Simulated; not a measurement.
# Run report: Na5H5, molecular dynamics (part 1 of 2)

System: Na5H5.
Method: RKS BLYP-d3bjatm/6-31G*.

The geometry comes from this level: PBE0-D4/def2-SVP. Figures and captions count atoms from 1; the log counts them from 0 in places.

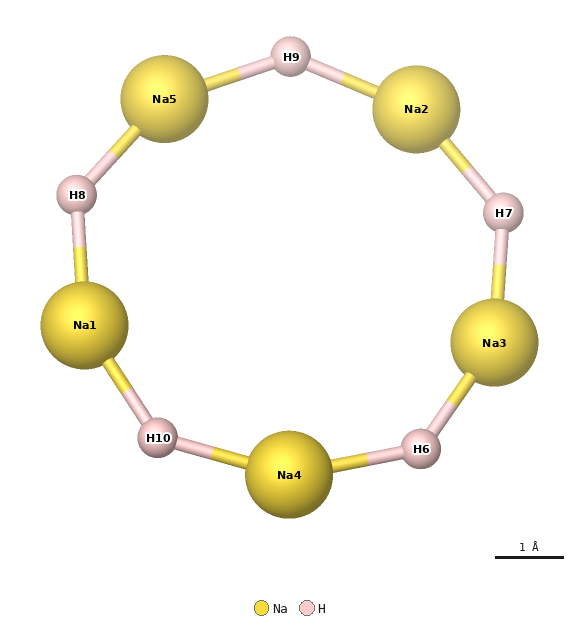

Figure 1. The input geometry (ball-and-stick view, seen at an oblique angle; atoms are numbered from 1 in the order of the input). Sticks mark near contacts. Bond lengths as drawn: H–Na 2.02 to 2.03 Å.

**The input**
```yaml
crystal:
  periodic: [false, false, false]
  atoms:
    - {symbol: Na, position_ang: [-2.645513, -1.830133, -0.012574]}
    - {symbol: Na, position_ang: [1.057750, 3.013788, 0.032387]}
    - {symbol: Na, position_ang: [3.214703, -0.068635, -0.012101]}
    - {symbol: Na, position_ang: [0.915221, -3.044547, -0.035099]}
    - {symbol: Na, position_ang: [-2.542200, 1.929637, 0.027533]}
    - {symbol: H, position_ang: [2.655987, -2.013029, -0.031970]}
    - {symbol: H, position_ang: [2.752761, 1.903012, 0.013907]}
    - {symbol: H, position_ang: [-3.347001, 0.069778, 0.008229]}
    - {symbol: H, position_ang: [-0.956067, 3.182012, 0.039027]}
    - {symbol: H, position_ang: [-1.105641, -3.141893, -0.029350]}
basis:
  gaussian: {orbitals: "6-31G*"}
hamiltonian: {xc: {name: BLYP}, dispersion: d3bjatm}
md: {timestep: 1 fs, n_steps: 15, ensemble: nvt_langevin, temperature: 300, initial_velocities: maxwell_boltzmann, friction: 0.01, seed: 682}
scf: {omitted_lower_state_checks: [starts]}
```

Launched with:
```bash
dft run in.yaml --threads 4 --pin off --events-out ev --progress --plain --max-ram 3916MiB
```

**What the program printed**
```
Functional definition: BLYP
  name "BLYP"
  cite "Becke, Phys. Rev. A 38, 3098 (1988) doi:10.1103/PhysRevA.38.3098"
  cite "Lee, Yang & Parr, Phys. Rev. B 37, 785 (1988) doi:10.1103/PhysRevB.37.785"
  parameter beta = 0.0042
  parameter a = 0.04918
  parameter b = 0.132
  parameter c = 0.2533
  parameter d = 0.349
  exchange = b88_x(beta = beta)
  correlation = lyp_c(a = a, b = b, c = c, d = d)
these checks for a lower state are left out or cut short: starts
1240 factors; their error is unknown
mean field evaluation 1: about -22155.5186 eV, gradient 3.1e1 eV
mean field evaluation 2: about -22155.4459 eV, gradient 2.7e1 eV
mean field evaluation 4: about -22160.7316 eV, gradient 1.5e-1 eV
mean field evaluation 8: about -22160.5707 eV, gradient 6.1e-2 eV
mean field -22160.57068398 eV, -814.3859516619 hartree, gradient 4.7e-5 eV, S^2 0.000000; 0 other end points of the search recorded, 0 dependent functions left out
the calculation of the forces begins
reference -22160.57111294 eV, -814.3859674260 hartree; 30, 30 occupied and 75, 75 virtual orbitals, 1240 factors
md step     0: t =     0.00 fs  T =   270.0 K  F+E_penalty+E_count = -22160.97681407 eV  E_kin = 0.349002 eV  (23 SCF iters)
these checks for a lower state are left out or cut short: starts, cluster_reference, orbital_swaps, neighbouring_geometries, increment
1240 factors; their error is unknown
mean field evaluation 16: about -22160.7279 eV, gradient 8.0e-4 eV
mean field -22160.56623671 eV, -814.3857882277 hartree, gradient 7.9e-5 eV, S^2 0.000000; 0 other end points of the search recorded, 0 dependent functions left out
[... from here on the field's lines of each further geometry are left out, up to the last ...]
md step     1: t =     1.00 fs  T =   259.8 K  F+E_penalty+E_count = -22160.97258620 eV  E_kin = 0.335786 eV  (23 SCF iters)
md step     2: t =     2.00 fs  T =   247.5 K  F+E_penalty+E_count = -22160.96092228 eV  E_kin = 0.319865 eV  (24 SCF iters)
md step     3: t =     3.00 fs  T =   232.9 K  F+E_penalty+E_count = -22160.94484313 eV  E_kin = 0.301024 eV  (25 SCF iters)
md step     4: t =     4.00 fs  T =   212.6 K  F+E_penalty+E_count = -22160.92734075 eV  E_kin = 0.274805 eV  (24 SCF iters)
md step     5: t =     5.00 fs  T =   196.0 K  F+E_penalty+E_count = -22160.91108745 eV  E_kin = 0.253406 eV  (21 SCF iters)
md step     6: t =     6.00 fs  T =   199.8 K  F+E_penalty+E_count = -22160.89720653 eV  E_kin = 0.258254 eV  (21 SCF iters)
md step     7: t =     7.00 fs  T =   185.6 K  F+E_penalty+E_count = -22160.88787952 eV  E_kin = 0.239952 eV  (21 SCF iters)
md step     8: t =     8.00 fs  T =   194.9 K  F+E_penalty+E_count = -22160.88438930 eV  E_kin = 0.251946 eV  (21 SCF iters)
md step     9: t =     9.00 fs  T =   203.7 K  F+E_penalty+E_count = -22160.88468567 eV  E_kin = 0.263269 eV  (21 SCF iters)
md step    10: t =    10.00 fs  T =   205.7 K  F+E_penalty+E_count = -22160.88754676 eV  E_kin = 0.265847 eV  (21 SCF iters)
md step    11: t =    11.00 fs  T =   199.7 K  F+E_penalty+E_count = -22160.89075428 eV  E_kin = 0.258160 eV  (21 SCF iters)
md step    12: t =    12.00 fs  T =   204.1 K  F+E_penalty+E_count = -22160.89056576 eV  E_kin = 0.263836 eV  (21 SCF iters)
md step    13: t =    13.00 fs  T =   203.8 K  F+E_penalty+E_count = -22160.88654650 eV  E_kin = 0.263442 eV  (24 SCF iters)
md step    14: t =    14.00 fs  T =   200.8 K  F+E_penalty+E_count = -22160.87830803 eV  E_kin = 0.259617 eV  (23 SCF iters)
the calculation of the forces begins
reference -22160.45586609 eV, -814.3817321824 hartree; 30, 30 occupied and 75, 75 virtual orbitals, 1240 factors
these checks for a lower state are left out or cut short: starts
1240 factors; their error is unknown
mean field -22160.45543557 eV, -814.3817163612 hartree, gradient 7.7e-5 eV, S^2 0.000000; 0 other end points of the search recorded, 0 dependent functions left out
the calculation of the forces begins
reference -22160.45586609 eV, -814.3817321824 hartree; 30, 30 occupied and 75, 75 virtual orbitals, 1240 factors
md step    15: t =    15.00 fs  T =   212.9 K  F+E_penalty+E_count = -22160.86498136 eV  E_kin = 0.275174 eV  (11 SCF iters)
```

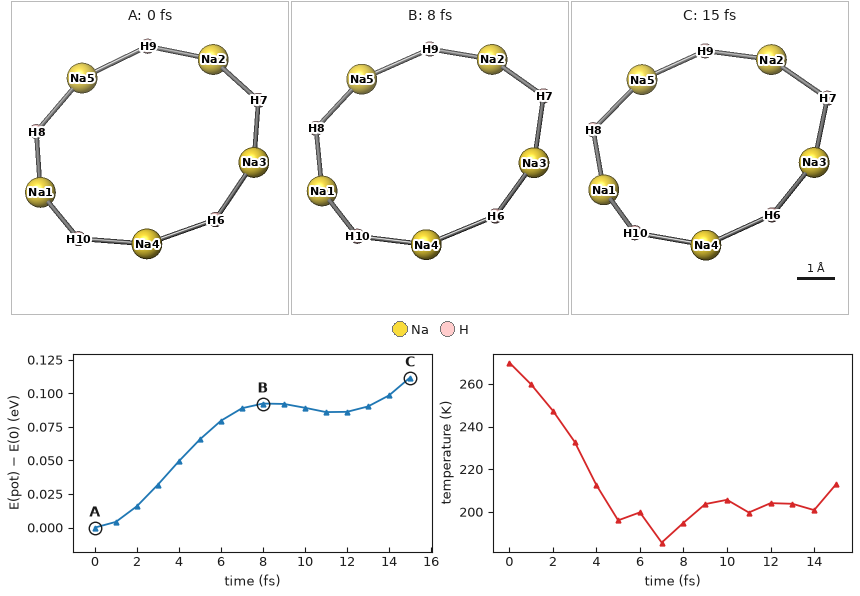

Figure 2. Frames of the molecular dynamics (ball-and-stick, seen at a tilt) above the curves, on which the letters mark them. The trajectory kept here has 16 frames over 15 fs. The temperature starts at 270 K, ranges from 186 to 270 K and averages 203 K over the second half. The potential energy ends 0.112 eV above its first value. After an unweighted best fit of the last frame on the first, the root-mean-square displacement is 0.14 Å, and H7 has moved furthest (0.25 Å).

```
Total energy: -22160.86541187 eV, -814.3967827123 hartree
Atom 0 at    -2.576944    -1.741248     0.032703 Å, force    -0.255211     0.145235     0.052417 eV/Å
Atom 1 at     1.004152     3.011102     0.006476 Å, force     0.329922    -0.141013    -0.032916 eV/Å
Atom 2 at     3.235258    -0.108272     0.011007 Å, force    -0.045964     0.324994     0.013845 eV/Å
Atom 3 at     0.850218    -3.055264    -0.103848 Å, force    -0.031777     0.053461     0.151246 eV/Å
Atom 4 at    -2.528303     1.889018     0.047147 Å, force    -0.261221    -0.141312     0.020735 eV/Å
Atom 5 at     2.595876    -2.014266     0.169246 Å, force    -0.036810    -0.061344    -0.097447 eV/Å
Atom 6 at     2.949805     2.042144    -0.093868 Å, force    -0.249905    -0.171533     0.035475 eV/Å
Atom 7 at    -3.429750     0.087376     0.110062 Å, force    -0.017082    -0.003011    -0.038128 eV/Å
Atom 8 at    -1.000145     3.059020    -0.005576 Å, force     0.239905     0.215993    -0.002810 eV/Å
Atom 9 at    -1.191107    -3.082300     0.188352 Å, force     0.328143    -0.221471    -0.102417 eV/Å
Dipole moment:     0.039057    -0.067212    -0.209326 e Å
Checks for a lower state left out: starts
```

**Trajectory as extended XYZ (Å, eV, eV/Å), 16 frames, from step=0 to step=15**
```
10
Properties=species:S:1:pos:R:3:forces:R:3 step=0 time_fs=0.0 energy=-22160.97681 temperature=270.0
Na   -2.6455   -1.8301   -0.0126    0.0272   0.0264   0.0002
Na    1.0577    3.0138    0.0324    0.0037  -0.0366  -0.0006
Na    3.2147   -0.0686   -0.0121   -0.0368   0.0064   0.0005
Na    0.9152   -3.0445   -0.0351   -0.0086   0.0297   0.0000
Na   -2.5422    1.9296    0.0275    0.0168  -0.0316  -0.0004
H     2.6560   -2.0130   -0.0320    0.0337  -0.0267  -0.0003
H     2.7528    1.9030    0.0139    0.0301   0.0254   0.0001
H    -3.3470    0.0698    0.0082   -0.0387   0.0041   0.0003
H    -0.9561    3.1820    0.0390   -0.0138   0.0446   0.0006
H    -1.1056   -3.1419   -0.0294   -0.0137  -0.0417  -0.0004
10
Properties=species:S:1:pos:R:3:forces:R:3 step=1 time_fs=1.0 energy=-22160.97259 temperature=259.8
Na   -2.6412   -1.8244   -0.0095    0.0416   0.0324   0.0098
Na    1.0545    3.0143    0.0315    0.0547  -0.0311   0.0002
Na    3.2170   -0.0711   -0.0111   -0.0339   0.1240   0.0049
Na    0.9113   -3.0451   -0.0407    0.0821   0.0568   0.0092
Na   -2.5430    1.9237    0.0281    0.0753   0.0586   0.0033
H     2.6632   -1.9967   -0.0260   -0.0241  -0.1036  -0.0072
H     2.7617    1.9285    0.0174    0.0544  -0.0500  -0.0028
H    -3.3432    0.0879    0.0239   -0.0522  -0.0960  -0.0069
H    -0.9396    3.1770    0.0343   -0.1065   0.0250  -0.0008
H    -1.0923   -3.1462   -0.0073   -0.0914  -0.0162  -0.0098
10
Properties=species:S:1:pos:R:3:forces:R:3 step=2 time_fs=2.0 energy=-22160.96092 temperature=247.5
Na   -2.6369   -1.8181   -0.0063    0.0539   0.0355   0.0196
Na    1.0514    3.0147    0.0303    0.1111  -0.0293   0.0003
Na    3.2189   -0.0741   -0.0103   -0.0288   0.2293   0.0087
Na    0.9075   -3.0462   -0.0463    0.1575   0.0781   0.0181
Na   -2.5431    1.9182    0.0287    0.1280   0.1447   0.0049
H     2.6688   -1.9837   -0.0182   -0.0722  -0.1697  -0.0144
H     2.7742    1.9536    0.0185    0.0669  -0.1137  -0.0048
H    -3.3392    0.1050    0.0375   -0.0677  -0.1909  -0.0126
H    -0.9250    3.1724    0.0279   -0.1899   0.0088  -0.0013
H    -1.0815   -3.1513    0.0143   -0.1588   0.0072  -0.0185
10
Properties=species:S:1:pos:R:3:forces:R:3 step=3 time_fs=3.0 energy=-22160.94484 temperature=232.9
Na   -2.6324   -1.8119   -0.0031    0.0640   0.0328   0.0292
Na    1.0482    3.0149    0.0289    0.1670  -0.0274   0.0001
Na    3.2208   -0.0774   -0.0096   -0.0243   0.3250   0.0121
Na    0.9041   -3.0472   -0.0518    0.2162   0.0929   0.0273
Na   -2.5425    1.9134    0.0292    0.1679   0.2119   0.0051
H     2.6719   -1.9737   -0.0065   -0.1083  -0.2217  -0.0223
H     2.7871    1.9796    0.0177    0.0770  -0.1753  -0.0063
H    -3.3369    0.1175    0.0495   -0.0807  -0.2621  -0.0169
H    -0.9122    3.1667    0.0203   -0.2649  -0.0029  -0.0013
H    -1.0728   -3.1562    0.0357   -0.2140   0.0267  -0.0270
10
Properties=species:S:1:pos:R:3:forces:R:3 step=4 time_fs=4.0 energy=-22160.92734 temperature=212.6
Na   -2.6274   -1.8063    0.0002    0.0659   0.0327   0.0384
Na    1.0447    3.0151    0.0280    0.2235  -0.0268   0.0000
Na    3.2232   -0.0808   -0.0087   -0.0211   0.4050   0.0151
Na    0.9006   -3.0477   -0.0571    0.2530   0.1018   0.0371
Na   -2.5417    1.9093    0.0298    0.1975   0.2628   0.0046
H     2.6714   -1.9659    0.0077   -0.1323  -0.2586  -0.0305
H     2.7997    2.0047    0.0159    0.0834  -0.2292  -0.0074
H    -3.3371    0.1271    0.0594   -0.0899  -0.3160  -0.0204
H    -0.9009    3.1594    0.0138   -0.3333  -0.0110  -0.0014
H    -1.0682   -3.1601    0.0567   -0.2468   0.0392  -0.0355
10
Properties=species:S:1:pos:R:3:forces:R:3 step=5 time_fs=5.0 energy=-22160.91109 temperature=196.0
Na   -2.6223   -1.8008    0.0030    0.0582   0.0382   0.0468
Na    1.0411    3.0149    0.0271    0.2817  -0.0291  -0.0002
Na    3.2256   -0.0841   -0.0076   -0.0192   0.4628   0.0170
Na    0.8967   -3.0479   -0.0621    0.2687   0.1053   0.0471
Na   -2.5411    1.9061    0.0310    0.2195   0.3027   0.0042
H     2.6693   -1.9623    0.0227   -0.1466  -0.2774  -0.0382
H     2.8134    2.0273    0.0125    0.0804  -0.2712  -0.0078
H    -3.3390    0.1352    0.0687   -0.0965  -0.3593  -0.0235
H    -0.8916    3.1520    0.0094   -0.3922  -0.0168  -0.0017
H    -1.0687   -3.1623    0.0757   -0.2542   0.0447  -0.0438
```

The run behind this (10 atoms in its input) took 36 s on 4 threads of Arm Neoverse V1. The host was shared, so the time is rough. The program was a development build.
